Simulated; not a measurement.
# Exchange in TlNiF₃, computed in two ways

TlNiF₃ in the cubic space group Pm3̄m, a = 4.087 Å. Both sets of couplings belong to the same antiferromagnetic state, computed with PBE+U (a plane-wave cutoff of 420 eV and 4 × 8 × 8 k-points for the magnetic cell of 10 atoms), with U = 6 eV on Ni d. One comes from small turns of the moments, whose directions were held while everything else could respond; the other from the magnetic force theorem: the moments turn rigidly by small angles and nothing else responds. Energies follow E = −Σ J(ij) e(i)·e(j) with each pair counted twice, so J > 0 favours parallel moments.

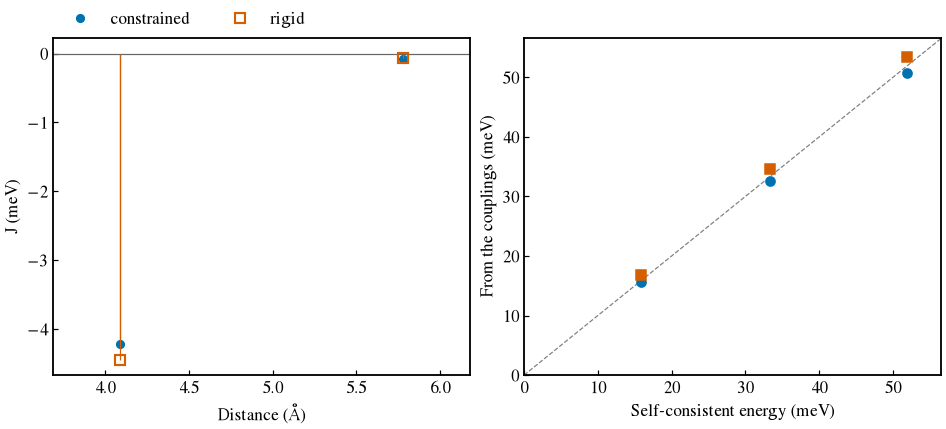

At 4.09 Å, where coupling is strongest, J is −4.22 meV with constrained and −4.45 meV with rigid moments. The second plot sets the energies of three other collinear orders, as the couplings predict them, against self-consistent runs (all per magnetic atom and from this state). The constrained set is off by 1.23 meV at most, the rigid one by 1.48 meV, and the constrained set is closer for every order. Rigid moments are the cheaper approximation; they can miss the size of a coupling and at times its sign. In experiment too, the crystal is an antiferromagnet. The cell is a computed one from the Materials Project, not a measured one.

Wall times of the underlying runs (PBE+U, spin-polarised, TlNiF3, cutoff 420 eV), all on 4 threads of Arm Neoverse V1, shared host:

| run | atoms | k-mesh | runs | wall time |
| --- | --- | --- | --- | --- |
| SCF | 5 | 8×8×8 | 1 | 7.1 s |
| SCF | 10 | 8×8×4 | 1 | 9.7 s |
| SCF | 10 | 8×4×8 | 1 | 9.4 s |
| SCF, exchange couplings and bands, from a saved state | 10 | 4×8×8 | 2 | 39 s to 4.1 min each |

Each time is that of one step. Some steps read the files of earlier runs, which need not all be listed here.
